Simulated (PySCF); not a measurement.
# Solver options tried on LiBr⁻, part 4 of 4

PySCF 2.14.0; each run moves one setting of the base script, with the edits that it forces.

## 7. Smearing width 0.001 hartree

Run 5 changes smearing width: none → 0.001 hartree.

File input.py:

```python
from pyscf import gto, dft, scf

mol = gto.M(
    atom='Li 0 0 0; Br 0 0 2.209',
    basis='x2c-svpall',
    charge=-1,
    spin=1,
    verbose=4,
)
mf = dft.UKS(mol, xc='o3lyp')
mf = mf.sfx2c1e()
mf = scf.addons.smearing_(mf, sigma=0.001, method='fermi')
mf.kernel()
mf.analyze()
print('orbital energies (hartree):', [e[max(0, n-3):n+3].round(4) for e, n in zip(mf.mo_energy, mol.nelec)])
```

The run is started by

```console
OMP_NUM_THREADS=1 python input.py
```

Standard output:

```text
PySCF version 2.14.0

[INPUT] verbose = 4
[INPUT] num. atoms = 2
[INPUT] num. electrons = 39
[INPUT] charge = -1
[INPUT] spin (= nelec alpha-beta = 2S) = 1
[INPUT] symmetry False subgroup None
[INPUT] Mole.unit = angstrom
[INPUT] Symbol           X                Y                Z      unit          X                Y                Z       unit  Magmom
[INPUT]  1 Li     0.000000000000   0.000000000000   0.000000000000 AA    0.000000000000   0.000000000000   0.000000000000 Bohr   0.0
[INPUT]  2 Br     0.000000000000   0.000000000000   2.209000000000 AA    0.000000000000   0.000000000000   4.174405009164 Bohr   0.0

nuclear repulsion = 25.1532852632866
number of shells = 5
number of NR pGTOs = 90
number of NR cGTOs = 41
basis = x2c-svpall
ecp = {}

******** <class 'pyscf.scf.smearing.SmearingsfX2C1eUKS'> ********
method = SmearingsfX2C1eUKS
initial guess = minao
damping factor = 0
level_shift factor = 0
DIIS = <class 'pyscf.scf.diis.CDIIS'>
diis_start_cycle = 1
diis_space = 8
diis_damp = 0
SCF conv_tol = 1e-09
SCF conv_tol_grad = None
SCF max_cycles = 50
direct_scf = True
direct_scf_tol = 1e-13
number electrons alpha = 20  beta = 19
XC library pyscf.dft.libxc version 7.0.0
    S. Lehtola, C. Steigemann, M. J.T. Oliveira, and M. A.L. Marques.,  SoftwareX 7, 1–5 (2018)
XC functionals = o3lyp
    W.-M. Hoe, A. J. Cohen, and N. C. Handy.,  Chem. Phys. Lett. 341, 319–328 (2001)
    A. J. Cohen and N. C. Handy.,  Mol. Phys. 99, 607 (2001)
radial grids:
    Treutler-Ahlrichs [JCP 102, 346 (1995); DOI:10.1063/1.469408] (M4) radial grids

becke partition: Becke, JCP 88, 2547 (1988); DOI:10.1063/1.454033
pruning grids: <function nwchem_prune>
grids dens level: 3
symmetrized grids: False
atomic radii adjust function: <function treutler_atomic_radii_adjust>
small_rho_cutoff = 0

******** <class 'pyscf.x2c.sfx2c1e.SpinFreeX2CHelper'> ********
approx = 1e
xuncontract = 1
Set gradient conv threshold to 3.16228e-05
tot grids = 34152
init E= -2613.81026562653
    sigma = 0.001  Optimized mu = -0.0824633617678  entropy = 1.38629436112
    Total E(T) = -2613.88470973172  Free energy = -2613.88609602608  E0 = -2613.8854028789
cycle= 1 E= -2613.88470973172  delta_E= -0.0744  |g|= 0.359  |ddm|= 0.613
    sigma = 0.001  Optimized mu = 0.0771401813879  entropy = 1.38629436112
    Total E(T) = -2613.89640644085  Free energy = -2613.89779273521  E0 = -2613.89709958803
cycle= 2 E= -2613.89640644085  delta_E= -0.0117  |g|= 0.359  |ddm|= 1.14
    sigma = 0.001  Optimized mu = 0.0723858628369  entropy = 1.38629436112
    Total E(T) = -2613.9269329713  Free energy = -2613.92831926566  E0 = -2613.92762611848
cycle= 3 E= -2613.9269329713  delta_E= -0.0305  |g|= 0.0496  |ddm|= 0.363
    sigma = 0.001  Optimized mu = 0.0649147593251  entropy = 1.38629436112
    Total E(T) = -2613.92747237787  Free energy = -2613.92885867223  E0 = -2613.92816552505
cycle= 4 E= -2613.92747237787  delta_E= -0.000539  |g|= 0.0132  |ddm|= 0.0952
    sigma = 0.001  Optimized mu = 0.0650073004778  entropy = 1.38629436112
    Total E(T) = -2613.92750807215  Free energy = -2613.92889436651  E0 = -2613.92820121933
cycle= 5 E= -2613.92750807215  delta_E= -3.57e-05  |g|= 0.00388  |ddm|= 0.0164
    sigma = 0.001  Optimized mu = 0.0646622058071  entropy = 1.38629436112
    Total E(T) = -2613.92751119098  Free energy = -2613.92889748534  E0 = -2613.92820433816
cycle= 6 E= -2613.92751119098  delta_E= -3.12e-06  |g|= 0.000346  |ddm|= 0.00448
    sigma = 0.001  Optimized mu = 0.0647768888034  entropy = 1.38629436112
    Total E(T) = -2613.92751122553  Free energy = -2613.92889751989  E0 = -2613.92820437271
cycle= 7 E= -2613.92751122553  delta_E= -3.46e-08  |g|= 0.000154  |ddm|= 0.00152
    sigma = 0.001  Optimized mu = 0.0647560616778  entropy = 1.38629436112
    Total E(T) = -2613.92751123037  Free energy = -2613.92889752473  E0 = -2613.92820437755
cycle= 8 E= -2613.92751123037  delta_E= -4.84e-09  |g|= 2.01e-06  |ddm|= 0.000241
    sigma = 0.001  Optimized mu = 0.0647566414136  entropy = 1.38629436112
    Total E(T) = -2613.92751123038  Free energy = -2613.92889752474  E0 = -2613.92820437756
cycle= 9 E= -2613.92751123038  delta_E= -3.64e-12  |g|= 2.32e-07  |ddm|= 1.21e-05
    sigma = 0.001  Optimized mu = 0.0647565470366  entropy = 1.38629436109
    Total E(T) = -2613.92751123038  Free energy = -2613.92889752474  E0 = -2613.92820437756
Extra cycle  E= -2613.92751123038  delta_E= -9.09e-13  |g|= 1.76e-07  |ddm|= 4e-06
converged SCF energy = -2613.92751123038  <S^2> = 0  2S+1 = 1
**** SCF Summaries ****
Total Energy =                       -2613.927511230377149
One-electron Energy =                -3693.051668062677436
Two-electron Energy =                 1053.970871569013298
Two-electron Coulomb Energy =         1149.554560099961463
DFT Exchange-Correlation Energy =      -95.583688530948152
(Electronic) Entropy                     1.386294361087133
(Electronic) Zero Point Energy       -2613.928204377557904
Free Energy =                        -2613.928897524738204
**** MO energy ****
                             alpha | beta                alpha | beta
MO #1   energy= -489.502538702049  | -489.502538702014  occ= 1 | 1
MO #2   energy= -63.811000586664   | -63.8110005866354  occ= 1 | 1
MO #3   energy= -56.2682687776861  | -56.2682687776411  occ= 1 | 1
MO #4   energy= -56.267938933488   | -56.2679389334652  occ= 1 | 1
MO #5   energy= -56.2679389334818  | -56.267938933459   occ= 1 | 1
MO #6   energy= -8.64765947365574  | -8.64765947360686  occ= 1 | 1
MO #7   energy= -6.25083178001127  | -6.25083177993743  occ= 1 | 1
MO #8   energy= -6.24915198820199  | -6.2491519881685   occ= 1 | 1
MO #9   energy= -6.24915198818442  | -6.24915198815092  occ= 1 | 1
MO #10  energy= -2.2771784559819   | -2.27717845590426  occ= 1 | 1
MO #11  energy= -2.27660409507848  | -2.27660409501154  occ= 1 | 1
MO #12  energy= -2.27660409505824  | -2.27660409499129  occ= 1 | 1
MO #13  energy= -2.27526098737921  | -2.27526098734103  occ= 1 | 1
MO #14  energy= -2.27521317126787  | -2.2752131712297   occ= 1 | 1
MO #15  energy= -1.77006832189743  | -1.77006832058461  occ= 1 | 1
MO #16  energy= -0.511755535232272 | -0.511755534888909 occ= 1 | 1
MO #17  energy= -0.081432917697613 | -0.0814329175366901 occ= 1 | 1
MO #18  energy= -0.0578728323337507 | -0.0578728320535434 occ= 1 | 1
MO #19  energy= -0.0578728323241489 | -0.0578728320439394 occ= 1 | 1
MO #20  energy= 0.0647565355896531 | 0.0647565584835168 occ= 0.500003 | 0.499997
MO #21  energy= 0.163821981348408  | 0.163821987877794  occ= 0 | 0
MO #22  energy= 0.189240175027339  | 0.189240183955492  occ= 0 | 0
MO #23  energy= 0.189240175048782  | 0.189240183976923  occ= 0 | 0
MO #24  energy= 0.280235787846339  | 0.280235789868948  occ= 0 | 0
MO #25  energy= 0.582592785522347  | 0.582592783358677  occ= 0 | 0
MO #26  energy= 0.634544250061402  | 0.634544251802293  occ= 0 | 0
MO #27  energy= 0.672280534177489  | 0.672280529091525  occ= 0 | 0
MO #28  energy= 0.672280534202612  | 0.672280529116616  occ= 0 | 0
MO #29  energy= 0.745606547638032  | 0.745606547731766  occ= 0 | 0
MO #30  energy= 0.745612421414377  | 0.745612421508206  occ= 0 | 0
MO #31  energy= 0.766866103658314  | 0.76686610176566   occ= 0 | 0
MO #32  energy= 0.766866103668861  | 0.766866101776209  occ= 0 | 0
MO #33  energy= 0.862573069126436  | 0.862573070605863  occ= 0 | 0
MO #34  energy= 0.862573069133724  | 0.862573070613173  occ= 0 | 0
MO #35  energy= 0.873946501107763  | 0.873946500150512  occ= 0 | 0
MO #36  energy= 1.08444037205499   | 1.0844403718235    occ= 0 | 0
MO #37  energy= 3.6129450680496    | 3.61294506822482   occ= 0 | 0
MO #38  energy= 3.61298554443851   | 3.61298554461378   occ= 0 | 0
MO #39  energy= 3.62393988552622   | 3.62393988581991   occ= 0 | 0
MO #40  energy= 3.6239398855391    | 3.62393988583281   occ= 0 | 0
MO #41  energy= 3.68655503413241   | 3.68655503436261   occ= 0 | 0

To work with the spin densities directly, `use mulliken_meta_spin()` only printing them here.

 ** Mulliken spin pop alpha/beta on meta-lowdin orthogonal AOs **
 ** Mulliken Spin Density (per AO)  **
spin_pop of  0 Li 1s        0.00000
spin_pop of  0 Li 2s        0.00000
spin_pop of  0 Li 3s        0.00000
spin_pop of  0 Li 2px       0.00000
spin_pop of  0 Li 2py       0.00000
spin_pop of  0 Li 2pz       0.00000
spin_pop of  0 Li 3px      -0.00000
spin_pop of  0 Li 3py      -0.00000
spin_pop of  0 Li 3pz       0.00000
spin_pop of  1 Br 1s        0.00000
spin_pop of  1 Br 2s        0.00000
spin_pop of  1 Br 3s        0.00000
spin_pop of  1 Br 4s        0.00000
spin_pop of  1 Br 5s        0.00000
spin_pop of  1 Br 2px      -0.00000
spin_pop of  1 Br 2py      -0.00000
spin_pop of  1 Br 2pz       0.00000
spin_pop of  1 Br 3px      -0.00000
spin_pop of  1 Br 3py      -0.00000
spin_pop of  1 Br 3pz       0.00000
spin_pop of  1 Br 4px      -0.00000
spin_pop of  1 Br 4py      -0.00000
spin_pop of  1 Br 4pz       0.00000
spin_pop of  1 Br 5px       0.00000
spin_pop of  1 Br 5py       0.00000
spin_pop of  1 Br 5pz       0.00000
spin_pop of  1 Br 3dxy     -0.00000
spin_pop of  1 Br 3dyz     -0.00000
spin_pop of  1 Br 3dz^2    -0.00000
spin_pop of  1 Br 3dxz     -0.00000
spin_pop of  1 Br 3dx2-y2   -0.00000
spin_pop of  1 Br 4dxy      0.00000
spin_pop of  1 Br 4dyz      0.00000
spin_pop of  1 Br 4dz^2     0.00000
spin_pop of  1 Br 4dxz      0.00000
spin_pop of  1 Br 4dx2-y2    0.00000
spin_pop of  1 Br 5dxy      0.00000
spin_pop of  1 Br 5dyz     -0.00000
spin_pop of  1 Br 5dz^2     0.00000
spin_pop of  1 Br 5dxz     -0.00000
spin_pop of  1 Br 5dx2-y2    0.00000
 ** Mulliken Spin Density (per atom)  **
spin density of  0 Li =      0.00001
spin density of  1 Br =      0.00000
 ** Mulliken pop alpha/beta on meta-lowdin orthogonal AOs **
 ** Mulliken pop       alpha | beta **
pop of  0 Li 1s        0.99972 | 0.99972
pop of  0 Li 2s        0.43928 | 0.43928
pop of  0 Li 3s        0.06705 | 0.06705
pop of  0 Li 2px       0.01058 | 0.01058
pop of  0 Li 2py       0.01058 | 0.01058
pop of  0 Li 2pz       0.02662 | 0.02662
pop of  0 Li 3px       0.00116 | 0.00116
pop of  0 Li 3py       0.00116 | 0.00116
pop of  0 Li 3pz       0.00475 | 0.00475
pop of  1 Br 1s        1.00000 | 1.00000
pop of  1 Br 2s        1.00000 | 1.00000
pop of  1 Br 3s        0.99992 | 0.99992
pop of  1 Br 4s        0.98701 | 0.98701
pop of  1 Br 5s        0.00560 | 0.00560
pop of  1 Br 2px       1.00000 | 1.00000
pop of  1 Br 2py       1.00000 | 1.00000
pop of  1 Br 2pz       1.00000 | 1.00000
pop of  1 Br 3px       0.99999 | 0.99999
pop of  1 Br 3py       0.99999 | 0.99999
pop of  1 Br 3pz       0.99998 | 0.99998
pop of  1 Br 4px       0.98695 | 0.98695
pop of  1 Br 4py       0.98695 | 0.98695
pop of  1 Br 4pz       0.96454 | 0.96454
pop of  1 Br 5px       0.00089 | 0.00089
pop of  1 Br 5py       0.00089 | 0.00089
pop of  1 Br 5pz       0.00369 | 0.00369
pop of  1 Br 3dxy      0.99994 | 0.99994
pop of  1 Br 3dyz      0.99993 | 0.99993
pop of  1 Br 3dz^2     0.99993 | 0.99993
pop of  1 Br 3dxz      0.99993 | 0.99993
pop of  1 Br 3dx2-y2    0.99994 | 0.99994
pop of  1 Br 4dxy      0.00006 | 0.00006
pop of  1 Br 4dyz      0.00049 | 0.00049
pop of  1 Br 4dz^2     0.00186 | 0.00186
pop of  1 Br 4dxz      0.00049 | 0.00049
pop of  1 Br 4dx2-y2    0.00006 | 0.00006
pop of  1 Br 5dxy      0.00000 | 0.00000
pop of  1 Br 5dyz      0.00001 | 0.00001
pop of  1 Br 5dz^2     0.00005 | 0.00005
pop of  1 Br 5dxz      0.00001 | 0.00001
pop of  1 Br 5dx2-y2    0.00000 | 0.00000
In total            19.50000 | 19.50000
 ** Mulliken atomic charges   ( Nelec_alpha | Nelec_beta ) **
charge of  0Li =     -0.12183  (     1.56092      1.56091 )
charge of  1Br =     -0.87817  (    17.93908     17.93908 )
Dipole moment(X, Y, Z, Debye):  0.00000, -0.00000, -4.46353
orbital energies (hartree): [array([-0.0579, -0.0579,  0.0648,  0.1638,  0.1892,  0.1892]), array([-0.0814, -0.0579, -0.0579,  0.0648,  0.1638,  0.1892])]
```

Wall time 1.8 s (1 thread of AMD EPYC 9R14, shared host).

Outcome: E(SCF) = -2613.927511 Eh (+0.2510 eV from the base), 9 cycles.

Smearing with one chemical potential does not keep the typed spin. The energy is that at the smeared occupations, without the entropy term. Smearing with one chemical potential need not keep the typed spin, and ⟨S²⟩ has no meaning at fractional occupations.

## 8. All runs together

What follows sums up all 4 parts.

```
                         run  E(SCF) (hartree)  from base (eV)  cycles  gap, α spin (eV)
                        base      -2613.936735               0       9              2.99
                 damping 0.2      -2613.936735          0.0000      13              2.99
    initial guess mod_huckel      -2613.936735          0.0000       9              2.99
                DIIS space 2      -2613.936735          0.0000      14              2.99
                 damping 0.8      -2613.936735          0.0000      14              2.99
smearing width 0.001 hartree      -2613.927511         +0.2510       9               n/a
```

Wall time on 1 thread of AMD EPYC 9R14, shared host, start-up included: base 1.9 s; damping 0.2 2.2 s; initial guess mod_huckel 1.9 s; DIIS space 2 2.3 s; damping 0.8 2.2 s; smearing width 0.001 hartree 1.8 s.

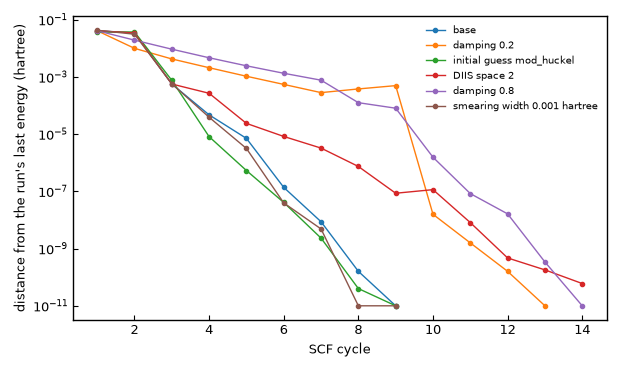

Convergence of the SCF energy, run by run.

What this shows: The highest filled level of this anion is positive: the basis lacks diffuse functions or the electron is not bound, so these numbers hang on the basis. No change of the SCF energy comes from damping 0.2 or initial guess mod_huckel or DIIS space 2 or damping 0.8. The base needs 9 cycles and the run with DIIS space 2 needs 14.
